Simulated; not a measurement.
# InAs (F-43m): cost and accuracy of phonon frequencies, part 3 of 3

Aim: how much do the phonons of InAs (F-43m) hang on the functional and the potentials, and what does each cost?

DFT PBEsol, scalar-relativistic, plane waves, PAW; PAW set soft_1 (the session's first sound run).

So far, highest optical mode at the zone centre (no LO-TO term) (cm⁻¹): step 4 (phonons at this level, cutoff 420 eV, level PBEsol, PAW …) 208; step 6 (LDA, PAW; PAW set soft_1, cell volume -3.0 %) 214; step 8 (PBE, PAW; PAW set soft_1, cell volume +5.0 %) 198; step 10 (PBE+D3(BJ), PAW; PAW set soft_1, cell volume +1.2 %) 208.

The database entry behind the starting cell differs from later determinations by our own check (about 0.4 % short), so it need not match the best structure at ambient conditions.

### 11. Relaxation at the next level, cutoff 500 eV, level r2SCAN, PAW; PAW set soft 1

The meta-GGA r2SCAN uses the kinetic energy density and often gives cells nearer experiment than a GGA. The cell is relaxed at this level first, starting from the base cell; the level goes from PBEsol, PAW; PAW set soft_1 to r2SCAN, PAW; PAW set soft_1, with a cutoff of 500 eV.

This step: DFT r2SCAN, scalar-relativistic, plane waves, PAW; PAW set soft_1.

Input file input.yaml:

```yaml
crystal:
  lattice:
    - [0.0, 3.0435397008, 3.0435397008]
    - [3.0435397008, 0.0, 3.0435397008]
    - [3.0435397008, 3.0435397008, 0.0]
  atoms:
    - { symbol: In, position: [0.0, 0.0, 0.0] }
    - { symbol: As, position: [0.25, 0.25, 0.25] }
kpoints:
  mp_grid: { grid: [12, 12, 12] }
hamiltonian:
  xc: r2scan
  pseudopotentials: { kind: paw, paw: { folder: soft_1 } }
scf:
  occupations: { method: methfessel_paxton, width: 0.2 }
output:
  forces: true
  stress: true
  eigenvalues: true
relax:
  adjacent_minimum: "off"
  f_tol: 0.001
  max_steps: 60
  cell: { stress_tol: 0.01 }
```

The run is started by

```bash
$ dft run input.yaml --threads 4 --pin off --max-ram 16384MiB --backend cpu --events-out ev --progress --plain --runs-dir out
```

Numbers of over 12 decimals in the logs are rounded to 6 here.

The program printed:

```text
[...]
Crystal: 2 atoms, lattice volume = 56.385 Å³
Basis set: ecut = 500 eV, 1459 PW (Γ), exchange–correlation on 128×128×128 points (64 copies of the dense FFT grid, shifted against one another)
Bands: 18, of which v1, the nominal top of the filled ones, is band 14 counted from 1 (13 counted from 0)
Symmetry: 24 space group operations
[...]
k-point 71: bands = [... 10 lower, -3.0274, 1.3937, 4.1421, 4.2463, 11.5095, 11.6276, 12.4598, 13.5408]
--- Relaxed structure (3 steps of the walk, 3 accepted, 1 SCFs on fresh bases) ---
[...]
cell:  # Å, volume = 56.9851 Å³
    - [0, 3.054292, 3.054292]
    - [3.054292, 0, 3.054292]
    - [3.054292, 3.054292, 0]
  atoms:
    - { symbol: In, position: [0, 0, 0] }
    - { symbol: As, position: [0.25, 0.25, 0.25] }
[key lines of the parts left out:]
SCF converged after 7 iterations
Free energy (F): -10477.249311 eV
Fermi energy:    7.102584 eV
P = ⅓ Tr σ = -0.0044 GPa (-0.044 kbar)
```

The job ended after 24 s (4 threads of Arm Neoverse V1, shared host; peak memory 0.56 GiB).

Step by step:

```
step  energy less that of the first step (eV)  largest force component (eV/Å)  pressure (GPa)  volume (Å³)
   1                                   0.0000                          0.0000            0.62        56.39
   2                                  -0.0009                          0.0000           -0.26        57.24
   3                                  -0.0011                          0.0000           -0.01        56.99
  4*                                  -0.0011                          0.0000            0.00        56.99
```

Relaxation steps marked * repeat the geometry before them on a plane-wave basis chosen anew for their cell, so energy and pressure can jump there.

The run keeps the 24 symmetry operations that it works with, so distortions that break them were not tested.

| conventional cell, symmetrised | before | after | change |
| --- | --- | --- | --- |
| a (Å) | 6.087 | 6.109 | +0.4 % |
| b (Å) | 6.087 | 6.109 | +0.4 % |
| c (Å) | 6.087 | 6.109 | +0.4 % |
| volume (Å³/atom) | 28.19 | 28.49 | +1.1 % |

The relaxed structure:

```xyz
2
Lattice="0.0000 3.0543 3.0543 3.0543 0.0000 3.0543 3.0543 3.0543 0.0000" Properties=species:S:1:pos:R:3 pbc="T T T"
In    0.0000    0.0000    0.0000
As    1.5271    1.5271    1.5271
```

The volume is 28.49 Å³/atom, +1.1 % against the base level.

The cell grew by 1.1 % in volume.

### 12. Phonons at this level, cutoff 500 eV, level r2SCAN, PAW; PAW set soft 1

Phonons at this level's own cell.

input.yaml, the sections that differ from step 11:

```yaml
crystal:
  lattice:
    - [0.0, 3.0542917475, 3.0542917475]
    - [3.0542917475, 0.0, 3.0542917475]
    - [3.0542917475, 3.0542917475, 0.0]
  atoms:
    - { symbol: In, position: [0.0, 0.0, 0.0] }
    - { symbol: As, position: [0.25, 0.25, 0.25] }
output:
  eigenvalues: true
phonons:
  method: dfpt
# kpoints, hamiltonian, scf: as in step 11
# relax: removed
```

The program printed:

```text
[...]
Crystal: 2 atoms, lattice volume = 56.985 Å³
Basis set: ecut = 500 eV, 1459 PW (Γ), exchange–correlation on 160×160×160 points (125 copies of the dense FFT grid, shifted against one another)
Bands: 18, of which v1, the nominal top of the filled ones, is band 14 counted from 1 (13 counted from 0)
Symmetry: 24 space group operations
k-points: 280 of 1728 (irreducible under 4 space group operations, time reversal used)
[...]
k-point 1: bands = [... 10 lower, -4.9786, 5.8799, 6.9575, 6.9575, 8.0545, 11.3342, 11.4444, 11.4444]
  k-point 2: bands = [... 10 lower, -4.7700, 4.6123, 6.7422, 6.7422, 8.5431, 11.6924, 11.7517, 11.7517]
  k-point 279: bands = [... 10 lower, -3.0274, 1.3937, 4.1421, 4.2463, 11.5095, 11.6276, 12.4598, 13.5408]
[...]
ASR residual: 5.683e-5 → 0.000e0 eV/Å²; symmetrization residual: 6.626e-6 eV/Å²
  ASR residual per site (eV/Å²): 5.68e-5 2.24e-5
  Γ frequencies (cm⁻¹): 0.00 0.00 0.00 208.79 208.79 208.79
[...]
[key lines of the parts left out:]
SCF converged after 10 iterations
Free energy (F): -10477.249312 eV
Fermi energy:    7.102584 eV
```

The job ended after 1.8 min (4 threads; peak memory 2 GiB; 7 min of CPU time).

The highest optical mode at the zone centre (no LO-TO term) is 208.8 cm⁻¹, +0.8 cm⁻¹ against the base run, at a volume +1.1 % from the base.

### 13. The series together

Times are for 4 threads of Arm Neoverse V1, shared host. The runs compared:

```
no.                            level  highest optical mode at the zone centre (no LO-TO term) (cm⁻¹)  volume per atom (Å³)     time  memory (GiB)
  1      PBEsol, PAW; PAW set soft_1                                                           208.0                 28.19     15 s          0.76
  2         LDA, PAW; PAW set soft_1                                                           213.7                 27.35     16 s          0.73
  3         PBE, PAW; PAW set soft_1                                                           198.1                 29.60     17 s          0.78
  4  PBE+D3(BJ), PAW; PAW set soft_1                                                           208.0                 28.53     16 s          0.77
  5      r2SCAN, PAW; PAW set soft_1                                                           208.8                 28.49  1.8 min           2.0
```

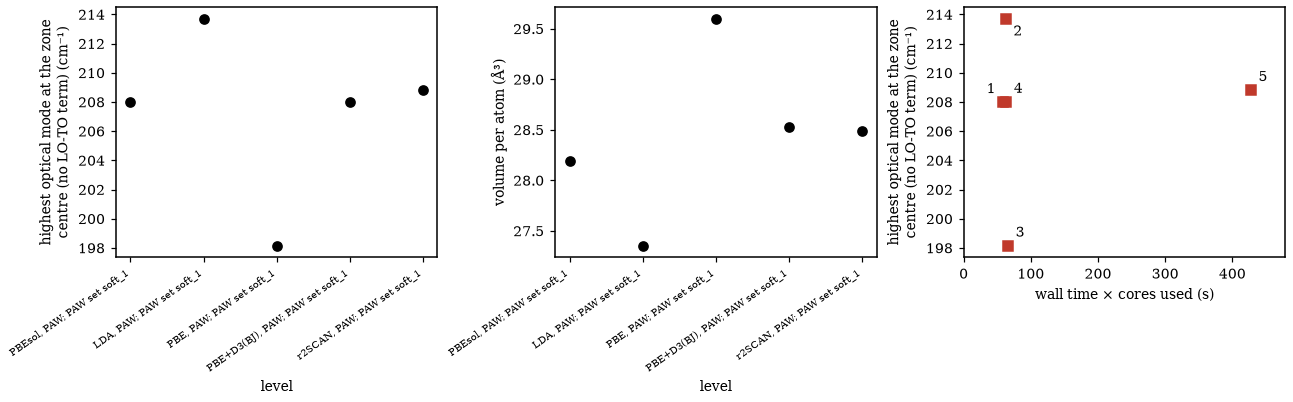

The series as plots; the last panel sets the first result against cost, with the runs numbered as in the table.

### 14. The ladder

All rungs together, with their cost.

Cost is the CPU time of the rung's last relaxation and its phonon run. Ladder, by row:

```csv
level,volume (Å³/atom),gap on mesh (eV),highest optical mode at Γ (cm⁻¹),"lowest solved mode, acoustic zeros apart (cm⁻¹)",highest frequency (cm⁻¹),zero-point energy (eV/cell),mean ε∞,core-minutes
"PBEsol, PAW; PAW set soft_1",28.19,0,208,208,–,–,–,1.3
"LDA, PAW; PAW set soft_1",27.35,0,213.7,213.7,–,–,–,1.6
"PBE, PAW; PAW set soft_1",29.6,0,198.1,198.1,–,–,–,1.7
"PBE+D3(BJ), PAW; PAW set soft_1",28.53,0,208,208,–,–,–,1.6
"r2SCAN, PAW; PAW set soft_1",28.49,0.081,208.8,208.8,–,–,–,8.5
```

### 15. Results

```yaml
highest_optical_mode_at_the_zone_centre_no_lo_to_term_pbesol_paw_paw_set_soft_1: 208 cm⁻¹
highest_optical_mode_at_the_zone_centre_no_lo_to_term_lda_paw_paw_set_soft_1: 214 cm⁻¹
highest_optical_mode_at_the_zone_centre_no_lo_to_term_pbe_paw_paw_set_soft_1: 198 cm⁻¹
highest_optical_mode_at_the_zone_centre_no_lo_to_term_pbe_d3_bj_paw_paw_set_soft_1: 208 cm⁻¹
highest_optical_mode_at_the_zone_centre_no_lo_to_term_r2scan_paw_paw_set_soft_1: 209 cm⁻¹
```

**Reading.** By the CPU time of the phonon run, the cheapest rung within 2 % of the dearest one (r2SCAN, PAW; PAW set soft_1, 209 cm⁻¹) in this frequency is PBEsol, PAW; PAW set soft_1 (208 cm⁻¹). Cost alone does not say which rung is right; that takes a measurement or a higher method. Across the rungs the highest optical mode at the zone centre (no LO-TO term) spans 198 cm⁻¹ (PBE, PAW; PAW set soft_1) to 214 cm⁻¹ (LDA, PAW; PAW set soft_1), a spread of 7.5 % of the base value, while the cell spans 27.35 (LDA, PAW; PAW set soft_1) to 29.60 Å³/atom (PBE, PAW; PAW set soft_1). The phonon runs cost from 55 s (PBEsol, PAW; PAW set soft_1) to 7 min (r2SCAN, PAW; PAW set soft_1) of CPU time. The gap on the mesh is under 0.05 eV for PBEsol, PAW; PAW set soft_1, LDA, PAW; PAW set soft_1, PBE, PAW; PAW set soft_1 and PBE+D3(BJ), PAW; PAW set soft_1 and larger for the other rungs. Where the functional closes the gap at Γ, the partly filled states at that one point of a Γ-centred mesh soften the zone-centre modes by up to a few per cent. With no gap, or one that is small against the smearing, the frequencies hang on the k mesh and the smearing, most of all near Kohn anomalies. A semilocal functional can close a gap that the real compound would have, so the metallic treatment may be an artefact of the level. The PAW files were made for PBE and serve the other functionals too. In the phonons the program treats the change of the C6 weights of the dispersion term with coordination only in part. These are harmonic frequencies at zero temperature: anharmonic shifts, linewidths and thermal expansion are left out.

[Logs are printed without paths, hosts, clocks, repeated set-up lines and the standing remarks that a program may print on its own settings, such as how far it seeks lower states.]

[Hosts, paths, dates, database ids (printed as entryN), source tags and the programs' standing remarks are cut or masked in the printed files.]
